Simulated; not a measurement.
## Run report: GaAs, single-point calculation

- system: GaAs (2 atoms in the cell)
- method: DFT, PBEsol, plane waves, PAW, spin-polarised

The structure derives from an entry of the Crystallography Open Database. Figures and captions count atoms from 1; the log counts them from 0 in places.

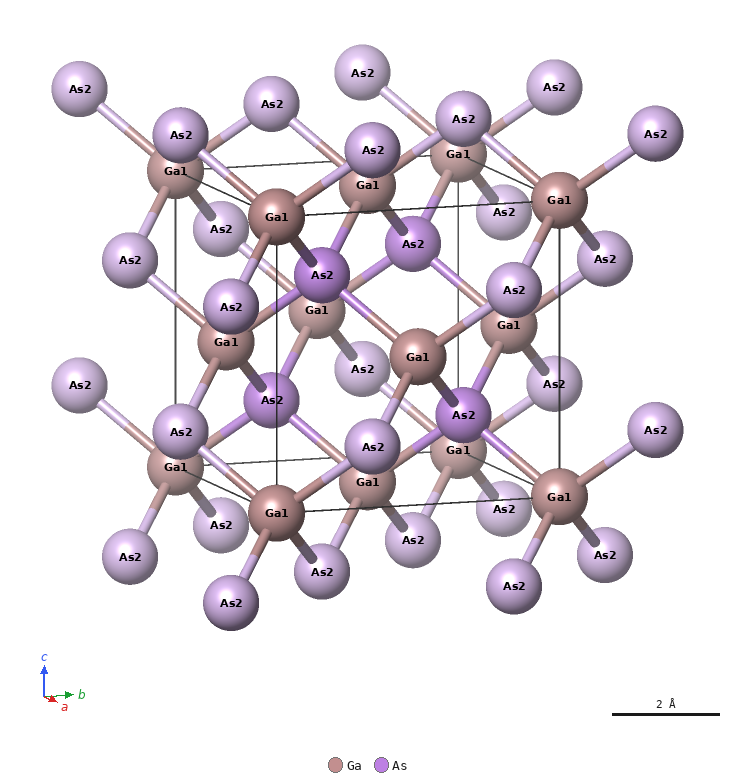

The structure (ball-and-stick view of the cell 4 times as large as that of the calculation, set on its symmetry axes, seen slightly off an axis; neighbours outside the cell are drawn fainter; atoms are numbered from 1 in the order of the input). Near neighbours in the crystal (not all of them lie inside the picture): Ga has 4 As at 2.45 Å; As has 4 Ga at 2.45 Å.

Input file
```yaml
crystal:
  lattice:
    - [0.0, 2.8291375226, 2.8291375226]
    - [2.8291375226, 0.0, 2.8291375226]
    - [2.8291375226, 2.8291375226, 0.0]
  atoms:
    - { symbol: Ga, position: [0.0, 0.0, 0.0], spin: 0.2 }
    - { symbol: As, position: [0.75, 0.75, 0.75], spin: 0.2 }
basis:
  ecutwfc: 420
kpoints:
  mp_grid: { grid: [8, 8, 8] }
hamiltonian:
  xc: pbesol
scf:
  occupations: { method: gaussian, width: 0.05 }
  eigensolver: { kind: davidson }
  n_extra_bands: 8
output:
  forces: true
  eigenvalues: true
  stress: true
magnetization:
  spin_polarized: true
```

Command:
```bash
dft run input.yaml --threads 1 --pin off --max-ram 2560MiB --backend cpu --events-out ev --progress --plain --runs-dir out
```

Output
```
scf.n_extra_bands = 8 over 14 filled bands (N_el = 28.0): the run solves 22 bands
Engine: dft, x86_64-unknown-linux-gnu
Pseudopotentials: kind: paw
Pseudopotential: Ga, paw, valence charge 13, recommended cutoff 420 eV (normal), Ga.paw
Pseudopotential: As, paw, valence charge 15, recommended cutoff 420 eV (normal), As.paw
Functional definition: PBEsol
  exchange = pbesol_x
  correlation = pbesol_c
Crystal: 2 atoms, lattice volume = 45.289 Å³
Basis set: ecut = 420 eV, 893 PW (Γ), exchange–correlation on 54×54×54 points (8 copies of the dense FFT grid, shifted against one another)
Bands: 22, of which v1, the nominal top of the filled ones, is band 14 counted from 1 (13 counted from 0)
Symmetry: 24 space group operations
Space group: F-43m (ITA 216), of the structure as read, at distance tolerance 3.6e-5 Å
Magnetic group: BNS 216.74 (UNI 1576), of the structure as read, at distance tolerance 3.6e-5 Å
k-points: 29 of 512 (time reversal used)
Non-local potential: Ga, projectors of the file, l = 0: 2, l = 1: 2, l = 2: 3, l = 3: 1
Non-local potential: As, projectors of the file, l = 0: 2, l = 1: 2, l = 2: 3, l = 3: 1
PAW form: soft (Blöchl's): semilocal exchange-correlation on the pseudo side does not see the compensation charge
PAW frozen core: Ga, regenerated for the run's functional, and the local potential with it (the file was generated under x = pbe(κ = 0.804, μ = 0.2195149727645171), c = pbe(β = 0.06672455060314922))
PAW frozen core: As, regenerated for the run's functional, and the local potential with it (the file was generated under x = pbe(κ = 0.804, μ = 0.2195149727645171), c = pbe(β = 0.06672455060314922))
PAW one-centre angular grid: Ga, 590 points (default); XC on 64 Gauss nodes
PAW one-centre angular grid: As, 590 points (default); XC on 64 Gauss nodes
Initial density: superposition of atomic densities (chi_scale 0.1, normalization cell)
Starting moments: Σ|m| = 0.4 μB on 2 of 2 sites
Initial wavefunctions: pseudopotential atomic-orbital guess
Functional: x = pbesol(κ = 0.804, μ = 0.12345679012345678), c = pbesol(β = 0.046)
iter 1 solved again at ethr=2.21e-3 eV; its pass at ethr=1.00e-1 eV (dr2=6.19e-1 eV) is discarded
SCF iter   1: F=—  HF=-8557.002827 eV  |F-HF|=—  |Δ(HF+E_count)|=         —  Δρ=2.56e-2 (↑2.50e-2 ↓2.56e-2)  dr2=6.26e-1  dr2_m=1.31e-1  M=0.000 μB ∫|m|=0.010 μB  β_m=0.30  ethr=2.21e-3  ⟨swp⟩=3.1  Hψ=6809  notcnv=0
preconditioner: auto → none  [insulator: Δε(μ)=0.521 eV  Ē_g=18.231 eV  σ=0.050 eV  W_gap=1.00  n_scr=14 (ndim 8)  ℏωp=23.4 eV  f_vac=0.000  D(μ)=0.00/eV (n_scr^D=0)  ε∞_Penn≈2.6]
SCF iter   2: F=—  HF=-8556.876280 eV  |F-HF|=—  |Δ(HF+E_count)|=   1.27e-1  Δρ=1.79e-2 (↑1.60e-2 ↓1.79e-2)  dr2=1.84e-1  dr2_m=6.47e-2  M=0.000 μB ∫|m|=0.008 μB  β_m=0.30  ethr=2.21e-3  ⟨swp⟩=2.4  Hψ=2577  notcnv=0
SCF iter   3: F=—  HF=-8556.852689 eV  |F-HF|=—  |Δ(HF+E_count)|=   2.36e-2  Δρ=1.12e-2 (↑8.70e-3 ↓1.12e-2)  dr2=2.32e-2  dr2_m=3.23e-2  M=0.000 μB ∫|m|=0.005 μB  β_m=0.30  ethr=6.57e-4  ⟨swp⟩=3.3  Hψ=2907  notcnv=0  defer=1
iter 4 solved again at ethr=1.09e-6 eV; its pass at ethr=8.27e-5 eV (dr2=3.06e-4 eV) is discarded
SCF iter   4: F=—  HF=-8556.853296 eV  |F-HF|=—  |Δ(HF+E_count)|=   6.07e-4  Δρ=6.36e-3 (↑6.08e-3 ↓6.36e-3)  dr2=3.55e-4  dr2_m=1.59e-2  M=0.000 μB ∫|m|=0.004 μB  β_m=0.30  ethr=1.09e-6  ⟨swp⟩=4.0  Hψ=6258  notcnv=0
SCF iter   5: F=—  HF=-8556.853937 eV  |F-HF|=—  |Δ(HF+E_count)|=   6.41e-4  Δρ=4.63e-3 (↑4.13e-3 ↓4.63e-3)  dr2=1.45e-4  dr2_m=7.89e-3  M=0.000 μB ∫|m|=0.003 μB  β_m=0.30  ethr=1.09e-6  ⟨swp⟩=4.0  Hψ=3138  notcnv=0
SCF iter   6: F=—  HF=-8556.854404 eV  |F-HF|=—  |Δ(HF+E_count)|=   4.67e-4  Δρ=3.20e-3 (↑2.96e-3 ↓3.20e-3)  dr2=2.19e-5  dr2_m=3.93e-3  M=0.000 μB ∫|m|=0.002 μB  β_m=0.30  ethr=5.17e-7  ⟨swp⟩=3.0  Hψ=2528  notcnv=0
Mixer restart at iter 6: flushing history
spin-set hold released at iteration 6 (site moments contracting): the magnetisation degrees of freedom join the quasi-Newton model from the next iteration; the mixer history was flushed
SCF iter   7: F=—  HF=-8556.854630 eV  |F-HF|=—  |Δ(HF+E_count)|=   2.25e-4  Δρ=2.24e-3 (↑2.08e-3 ↓2.24e-3)  dr2=9.40e-6  dr2_m=1.93e-3  M=0.000 μB ∫|m|=0.002 μB  β_m=0.65  ethr=7.83e-8  ⟨swp⟩=2.6  Hψ=2237  notcnv=0
SCF iter   8: F=—  HF=-8556.854855 eV  |F-HF|=—  |Δ(HF+E_count)|=   2.25e-4  Δρ=3.05e-5 (↑1.21e-5 ↓3.05e-5)  dr2=2.29e-7  dr2_m=1.60e-7  M=-0.000 μB ∫|m|=0.000 μB  β_m=0.64  ethr=3.36e-8  ⟨swp⟩=3.5  Hψ=3047  notcnv=0
SCF iter   9: F=—  HF=-8556.854854 eV  |F-HF|=—  |Δ(HF+E_count)|=   1.25e-7  Δρ=1.84e-5 (↑1.84e-5 ↓1.38e-5)  dr2=2.73e-7  dr2_m=2.14e-8  M=-0.000 μB ∫|m|=0.000 μB  β_m=0.57  ethr=8.18e-10  ⟨swp⟩=4.0  Hψ=2977  notcnv=0
SCF iter  10: F=—  HF=-8556.854854 eV  |F-HF|=—  |Δ(HF+E_count)|=   1.78e-7  Δρ=5.56e-6 (↑5.56e-6 ↓4.78e-6)  dr2=6.29e-9  dr2_m=1.03e-8  M=-0.000 μB ∫|m|=0.000 μB  β_m=0.68  ethr=8.18e-10  ⟨swp⟩=4.0  Hψ=2882  notcnv=0
SCF iter  11: F=—  HF=-8556.854854 eV  |F-HF|=—  |Δ(HF+E_count)|=   8.23e-9  Δρ=1.77e-6 (↑9.60e-7 ↓1.77e-6)  dr2=1.49e-9  dr2_m=5.88e-10  M=-0.000 μB ∫|m|=0.000 μB  β_m=0.59  ethr=2.25e-11  ⟨swp⟩=3.5  Hψ=2931  notcnv=0
SCF iter  12: F=—  HF=-8556.854854 eV  |F-HF|=—  |Δ(HF+E_count)|=  2.49e-10  Δρ=5.08e-7 (↑3.98e-7 ↓5.08e-7)  dr2=6.71e-12  dr2_m=8.35e-11  M=0.000 μB ∫|m|=0.000 μB  β_m=0.74  ethr=5.32e-12  ⟨swp⟩=3.2  Hψ=2878  notcnv=0
SCF iter  13: F=-8556.854854 eV  HF=-8556.854854 eV  |F-HF|=5.46e-12  |Δ(HF+E_count)|=  1.67e-10  Δρ=1.27e-7 (↑1.27e-7 ↓1.13e-7)  dr2=8.18e-13  dr2_m=5.83e-12  M=0.000 μB ∫|m|=0.000 μB  ethr=1.00e-12  ⟨swp⟩=2.8  Hψ=2164  notcnv=0
SCF 1 converged in 13 iterations: F = -8556.854854 eV  dr2 = 8.18e-13
  Residual-converged pass: ⟨swp⟩=1.0  Hψ=1277  notcnv=0  max |occ|·‖R‖ = 6.5e-6 eV (tolerance 6.7e-6 eV)  dr2=8.18e-13  dr2_m=5.83e-12  dr2_onsite=6.82e-12  max |Δocc| = 1.8e-20
  greatest PAW one-centre occupation: 0.999 electrons in one spin orbital (limit 2), on the As atom at site 1 (counted from 0), in its partial waves of l = 2
```

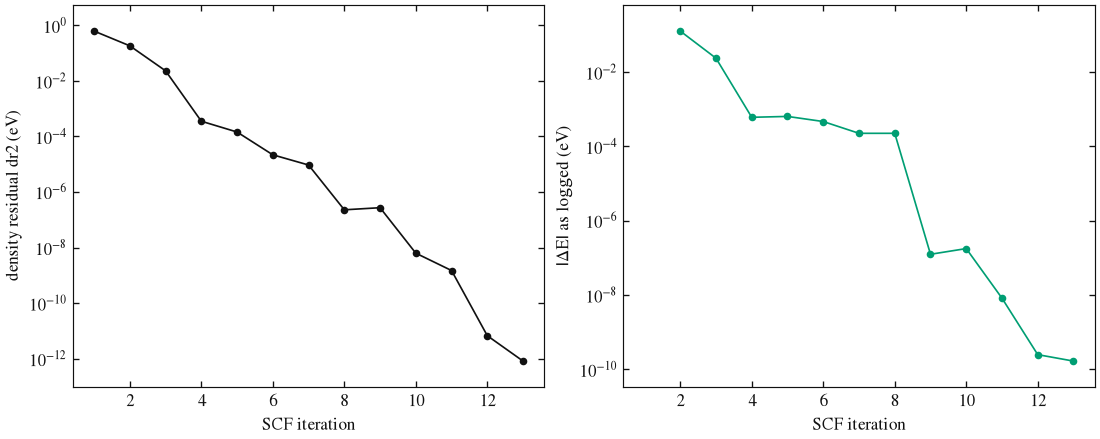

Convergence of the self-consistent field: density residual dr2 and size of the energy change against the SCF iteration. The residual falls almost steadily, with no more than small rises.

```
WARN: the starting moments were not kept: the SCF closed with an absolute magnetisation of 3.3e-6 μB, where they sum to 0.4 μB in size (2 sites). That is at most 0.1 of that sum. Measured as dr2_m measures the in/out step, that magnetisation stands 1.4e-12 eV from none, at or under the dr2_threshold of 1.0e-7 eV: it is no larger than a step whose dr2_m would equal this threshold. The system may hold no moment; this SCF shows only that its start led to no more than that. To try another start: raise the starting moments (crystal.atoms[].spin, magnetization.per_species, magnetization.initial_magnetization, or on a non-collinear deck that types none of these the spinor_matrix: blocks that start its atoms; where the total moment is fixed, keep their sum and leave initial_magnetization as it is; typed ones take the place of any that the run laid by itself, positive ones on a crystal's lanthanoids without a Hubbard term where scf.initial_density.shell_occupations: [] is typed) or, if the notice of its spin-set hold's release reads "site moments contracting" or "site moments show no strong build", lengthen the hold (scf.mixing.spin_hold: { on: { confirm: 4 } }). Each may lead to a state that holds a moment. A second SCF, from the converged charge density, with the starting moments and any scf.initial_density.shell_occupations laid on it anew, would have followed, and was not run: the deck does not ask for one (magnetization.retry_lost_moments is false, the default). To let it run, set magnetization.retry_lost_moments: true and run the deck again, where that key's refused combinations let it; where memory then withholds it, that run's warning says so.
SCF converged after 13 iterations
Magnetization: 0.0000 μB (14.0000 up, 14.0000 down)
Absolute magnetization: 0.0000 μB (∫|ρ↑−ρ↓|, with the PAW one-centre terms)
Spin contamination: 0.0000 ħ² per cell (⟨S²⟩ above its minimum at these occupations)
Per-site moments (μB) at R_I (Å): [(-5.401358631533188e-7, 1.0106682982156907), (9.605864929913833e-7, 1.0106682982156907)]
Free energy (F): -8556.854854 eV
Harris-Foulkes:  -8556.854854 eV  (|F-HF|=5.46e-12)
Internal energy: -8556.854854 eV  (E = F + TS)
E sigma→0 (E₀):  -8556.854854 eV
Fermi energy:    8.233253 eV
--- Per-component energies (eV) ---
  E_band       = -316.989316
  E_kinetic    = 219.366354
  E_local      = -3922.431084  (includes V_loc(G=0)·N_el)
  E_nonlocal   = -242.275981
  E_hartree    = 1973.187527
  E_xc         = -147.219151
  E_vxc        = -137.402532  (∫ρ·V_xc dr)
  E_paw        = -3742.766081  (= ΣΔE_a)
  E_vpaw       = -180.620927  (= ΣTr[D̂ρ^β])
  E_aug_tail   = -0.000137  (compensation charges beyond the density's cutoff)
  E_ewald      = -2696.545708
  E_core_change = 1.829407  (= ΣΔE_core)
  E_smearing   = -0.000000  (= −TS)
  E_closure    = 0.000000  (closes the sum)
  Σ components = -8556.854854   (vs F -8556.854854, Δ=0.00e0)
--- Forces (eV/Å), atoms counted from 1 ---
  atom   1  Ga    -0.00000000     0.00000000    -0.00000000
  atom   2  As     0.00000000     0.00000000    -0.00000000
  max |Σ_I F_I| component: 2.22e-16 eV/Å
--- Stress (GPa, compression-positive) ---
        0.010744      -0.000000      -0.000000
       -0.000000       0.010744       0.000000
       -0.000000       0.000000       0.010744
  P = ⅓ Tr σ = 0.0107 GPa (0.107 kbar)
--- Band table (eV; the first three rows and the last of 58) ---
  k-point 0 ↑: bands = ["-27.1466", "-27.1466", "-27.1466", "-27.1367", "-27.1367", "-6.7632", "-6.7632", "-6.7632", "-6.6845", "-6.6845", "-4.7166", "8.0185", "8.0185", "8.0185", "8.4417", "11.7172", "11.7172", "11.7172", "15.4132", "18.1555", "18.1555", "19.4426"]
  k-point 1 ↑: bands = ["-27.1465", "-27.1464", "-27.1464", "-27.1366", "-27.1366", "-6.7770", "-6.7597", "-6.7597", "-6.6847", "-6.6847", "-4.5340", "6.0280", "7.7817", "7.7817", "9.5441", "12.0653", "12.0653", "12.1510", "16.3723", "17.2516", "17.2516", "18.7523"]
  k-point 2 ↑: bands = ["-27.1464", "-27.1461", "-27.1461", "-27.1366", "-27.1366", "-6.8070", "-6.7519", "-6.7519", "-6.6843", "-6.6843", "-4.0240", "3.8576", "7.3393", "7.3393", "9.3957", "12.5800", "12.5800", "13.8805", "16.8094", "17.0021", "17.0021", "19.7995"]
  k-point 28 ↓: bands = ["-27.1463", "-27.1459", "-27.1448", "-27.1368", "-27.1361", "-6.8631", "-6.7319", "-6.7190", "-6.6953", "-6.6809", "-2.1573", "1.3811", "4.4619", "4.6534", "12.6012", "12.6470", "13.3557", "13.9693", "18.9948", "20.2377", "21.2079", "21.7219"]
```

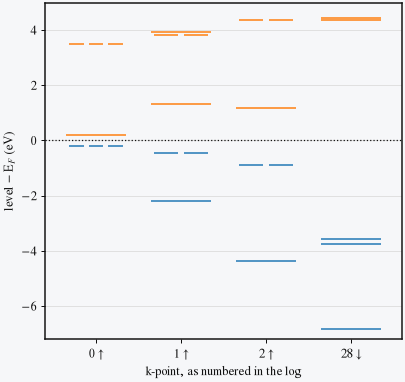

Kohn–Sham levels near the Fermi level (dotted) at the few k-points that the log prints; levels within 0.02 eV of each other stand side by side. Among these points the highest filled and lowest empty levels are 0.42 eV apart, which is the gap on the mesh.

Results in brief

- outcome: converged
- space group (tolerance 0.01 Å): F-43m (216)
- electrons treated: 28
- free energy: −8556.8549 eV
- Fermi energy: 8.233 eV
- gap on the k-point mesh: 0.42 eV
- net moment of the cell: 0.00 μB
- integrated absolute moment: 0.00 μB
- pressure: 0.01 GPa
- largest force (length of the vector): under 0.001 eV/Å
- hardware: 1 thread of Intel Xeon @ 2.50GHz (Skylake/Cascade Lake), 32 GiB of memory available, shared host
- wall time: 12 s
- peak memory: 0.35 GiB

Notes

Settings chosen away from the usual ones: scf.eigensolver.kind set to davidson; magnetization set to {"spin_polarized": true}; scf.n_extra_bands set to 8. The program warns: some starting moments were not kept.
